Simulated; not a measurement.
# Direct or indirect: CsSnBr3 (Pm-3m)

```cif
data_structure
_symmetry_space_group_name_H-M 'P 1'
_symmetry_Int_Tables_number 1
_cell_length_a 5.8390
_cell_length_b 5.8390
_cell_length_c 5.8390
_cell_angle_alpha 90.000
_cell_angle_beta 90.000
_cell_angle_gamma 90.000
_cell_volume 199.07
loop_
_atom_site_label
_atom_site_type_symbol
_atom_site_fract_x
_atom_site_fract_y
_atom_site_fract_z
_atom_site_occupancy
Cs1 Cs 0.00000 0.00000 0.00000 1
Sn1 Sn 0.50000 0.50000 0.50000 1
Br1 Br 0.00000 0.50000 0.50000 1
Br2 Br 0.50000 0.50000 0.00000 1
Br3 Br 0.50000 0.00000 0.50000 1
```

Method: PBE, independent particles, without spin-orbit coupling, line width 0.1 eV (Gaussian). The band structure gives a fundamental gap of 0.50 eV. The spectrum of vertical transitions near the edge:

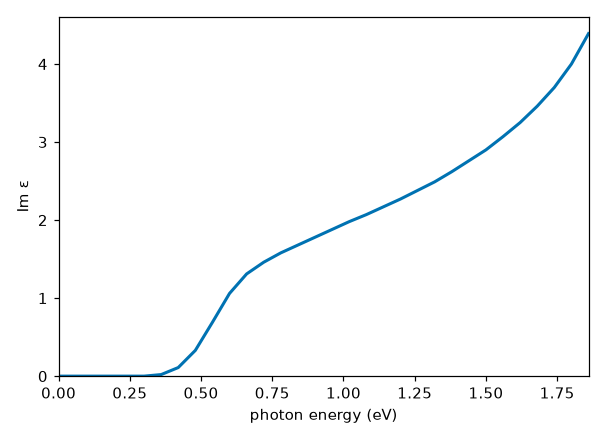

Is the gap direct or indirect, and about where do vertical transitions set in?

Direct: the band path has its least direct gap at the fundamental one, 0.50 eV, and the curves rise from there. Lines are broadened by 0.1 eV, which spreads the edge.

What the underlying runs cost (PBE, CsSnBr3, 5 atoms, k-mesh 4×4×4, cutoff 420 eV), all on 2 threads of Arm Neoverse V2, shared host:

| run | dense mesh | wall time |
| --- | --- | --- |
| SCF and bands | – | 5.6 s |
| SCF and optical response | 4×4×4 | 34 s |

[Logs are printed without paths, hosts, clocks, repeated set-up lines and the standing remarks that a program may print on its own settings, such as how far it seeks lower states.]
